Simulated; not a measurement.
Geometry relaxation, with input and output: SiH₄

SiH₄, computed with RKS PBE0-D4/def2-TZVP.

Figures and captions count atoms from 1; the log counts them from 0 in places.

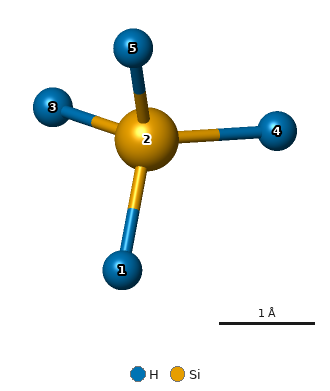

*The starting structure (ball-and-stick view, seen at a tilt; atoms are numbered from 1 in the order of the input).*

Bond lengths as drawn: H–Si 1.48 to 1.49 Å.

**Results in brief**

```tsv
quantity	value
outcome	converged
total energy	−7939.1200 eV
mean-field energy	−7939.0854 eV
dispersion energy	−0.0346 eV
SCF solution under orbital rotations	stable
largest force (length of the vector) at the end	under 0.001 eV/Å
dipole moment	0.00 D
hardware	8 threads of Intel Xeon @ 2.90GHz, 31 GiB of memory available, shared host
wall time	0.55 s (CPU time 2.5 s)
peak memory	0.63 GiB
```

**Input**
```yaml
crystal:
  periodic: [false, false, false]
  atoms:
    - {symbol: H, position_ang: [0.669443, 1.878687, 0.164543]}
    - {symbol: Si, position_ang: [-0.380655, 2.324167, -0.786259]}
    - {symbol: H, position_ang: [-1.610106, 1.518047, -0.570187]}
    - {symbol: H, position_ang: [0.094645, 2.138601, -2.179678]}
    - {symbol: H, position_ang: [-0.687514, 3.757754, -0.549334]}
basis:
  gaussian: {orbitals: def2-TZVP}
hamiltonian: {xc: pbe0, dispersion: d4}
relax: {f_tol: 0.005, max_steps: 200}
```

Command:
```bash
dft run in.yaml --threads 8 --pin off --events-out ev --progress --plain --max-ram 19148MiB
```

**Log**
```
Functional definition: PBE0
  name "PBE0"
  cite "Adamo & Barone, J. Chem. Phys. 110, 6158 (1999) doi:10.1063/1.478522"
  cite "Perdew, Burke & Ernzerhof, Phys. Rev. Lett. 77, 3865 (1996) doi:10.1103/PhysRevLett.77.3865"
  parent pbe
  parameter a = 0.25
  parameter kappa = 0.804
  parameter beta = 0.06672455060314922
  exchange = (1 - a)*pbe_x(kappa = kappa, mu = beta*pi^2/3) + a*exact_x
  correlation = pbe_c(beta = beta)
444 factors; their error is unknown
mean field evaluation 1: about -7938.7880 eV, gradient 8.5e0 eV
mean field evaluation 2: about -7939.0064 eV, gradient 3.9e0 eV
mean field evaluation 4: about -7939.0510 eV, gradient 7.9e-2 eV
mean field evaluation 8: about -7939.0853 eV, gradient 4.3e-4 eV
mean field -7939.08528476 eV, -291.7560029098 hartree, gradient 8.0e-5 eV, S^2 0.000000; 0 other end points of the search recorded, 0 dependent functions left out
the calculation of the forces begins
reference -7939.08531106 eV, -291.7560038763 hartree; 9, 9 occupied and 52, 52 virtual orbitals, 444 factors
relax step   1: F+E_penalty+E_count = -7939.11986658 eV  Δ(F+E_penalty+E_count) = +0.000e0 eV  max|allowed force component| = 4.373e-2 eV/Å  Δτ_max = 0.0000 Å  (17 SCF iters, accepted)
these checks for a lower state are left out or cut short: starts, cluster_reference, orbital_swaps, neighbouring_geometries, increment
444 factors; their error is unknown
mean field evaluation 16: about -7939.0854 eV, gradient 2.1e-5 eV
mean field -7939.08539334 eV, -291.7560068999 hartree, gradient 2.1e-5 eV, S^2 0.000000; 0 other end points of the search recorded, 0 dependent functions left out
the calculation of the forces begins
reference -7939.08541964 eV, -291.7560078665 hartree; 9, 9 occupied and 52, 52 virtual orbitals, 444 factors
relax step   2: F+E_penalty+E_count = -7939.11997487 eV  Δ(F+E_penalty+E_count) = -1.083e-4 eV  max|allowed force component| = 7.034e-3 eV/Å  Δτ_max = 0.0035 Å  (17 SCF iters, accepted)
these checks for a lower state are left out or cut short: starts, cluster_reference, orbital_swaps, neighbouring_geometries, increment
444 factors; their error is unknown
mean field -7939.08540061 eV, -291.7560071669 hartree, gradient 2.8e-5 eV, S^2 0.000000; 0 other end points of the search recorded, 0 dependent functions left out
the calculation of the forces begins
reference -7939.08542691 eV, -291.7560081334 hartree; 9, 9 occupied and 52, 52 virtual orbitals, 444 factors
relax step   3: F+E_penalty+E_count = -7939.11998200 eV  Δ(F+E_penalty+E_count) = -7.134e-6 eV  max|allowed force component| = 3.453e-4 eV/Å  Δτ_max = 0.0009 Å  (14 SCF iters, accepted)
444 factors; their error is unknown
mean field evaluation 32: about -7939.0854 eV, gradient 2.9e-5 eV
```

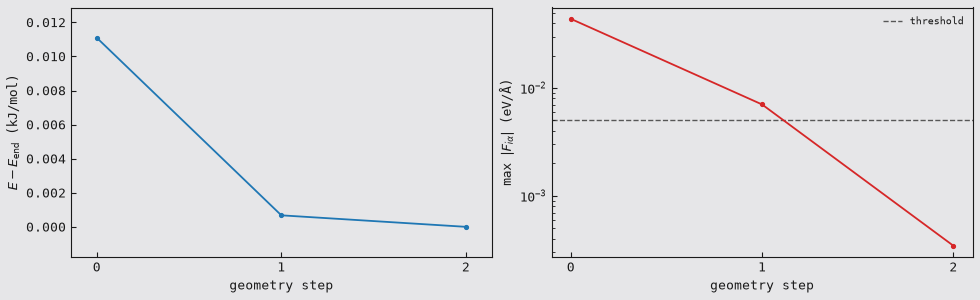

*Progress of the relaxation, step by step (the first geometry is step 0 here and step 1 in the log).*

Over 2 geometry steps the energy falls by 0.01 kJ/mol. The largest force component goes from 0.044 to 0.00034 eV/Å. No atom moves by more than 0.005 Å after the best rigid fit.

```
mean field -7939.08540061 eV, -291.7560071669 hartree, gradient 2.8e-5 eV, S^2 0.000000; 1 other end points of the search recorded, 0 dependent functions left out
the calculation of the forces begins
reference -7939.08542691 eV, -291.7560081334 hartree; 9, 9 occupied and 52, 52 virtual orbitals, 444 factors
Total energy: -7939.12000830 eV, -291.7572789763 hartree
Atom 0 at     0.670861     1.879560     0.162957 Å, force     0.000171    -0.000115     0.000229 eV/Å
Atom 1 at    -0.382844     2.323449    -0.784177 Å, force     0.000031     0.000014    -0.000027 eV/Å
Atom 2 at    -1.611178     1.517011    -0.571435 Å, force    -0.000193    -0.000118     0.000072 eV/Å
Atom 3 at     0.094921     2.139249    -2.177805 Å, force     0.000093    -0.000054    -0.000345 eV/Å
Atom 4 at    -0.685947     3.757986    -0.550455 Å, force    -0.000102     0.000273     0.000071 eV/Å
Dipole moment:    -0.000007    -0.000002     0.000006 e Å
```

**Trajectory as extended XYZ (Å, eV, eV/Å), 3 frames, from step=1 to step=3**
```
5
Properties=species:S:1:pos:R:3:forces:R:3 step=1 energy=-7939.11987
H     0.6694    1.8787    0.1645    0.0071   0.0057  -0.0124
Si   -0.3807    2.3242   -0.7863   -0.0437  -0.0131   0.0426
H    -1.6101    1.5180   -0.5702    0.0157   0.0076  -0.0115
H     0.0946    2.1386   -2.1797    0.0096   0.0023  -0.0095
H    -0.6875    3.7578   -0.5493    0.0113  -0.0025  -0.0093
5
Properties=species:S:1:pos:R:3:forces:R:3 step=2 energy=-7939.11997
H     0.6714    1.8797    0.1626   -0.0031  -0.0006   0.0011
Si   -0.3831    2.3233   -0.7839   -0.0031  -0.0004   0.0035
H    -1.6118    1.5165   -0.5717    0.0070   0.0052   0.0006
H     0.0949    2.1395   -2.1771    0.0009  -0.0017  -0.0066
H    -0.6855    3.7582   -0.5508   -0.0018  -0.0025   0.0014
5
Properties=species:S:1:pos:R:3:forces:R:3 step=3 energy=-7939.11998
H     0.6709    1.8796    0.1630    0.0002  -0.0001   0.0002
Si   -0.3828    2.3234   -0.7842    0.0000   0.0000   0.0000
H    -1.6112    1.5170   -0.5714   -0.0002  -0.0001   0.0001
H     0.0949    2.1392   -2.1778    0.0001  -0.0001  -0.0003
H    -0.6859    3.7580   -0.5505   -0.0001   0.0003   0.0001
```

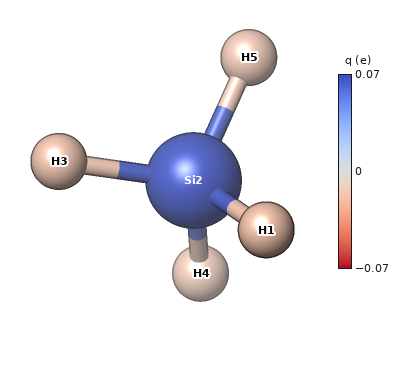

*Mulliken charges, as the colour of each atom (ball-and-stick view, seen at a tilt; atoms are numbered from 1 in the order of the input; Mulliken charges depend strongly on the basis).*

By element: H −0.02 and Si +0.07 e.
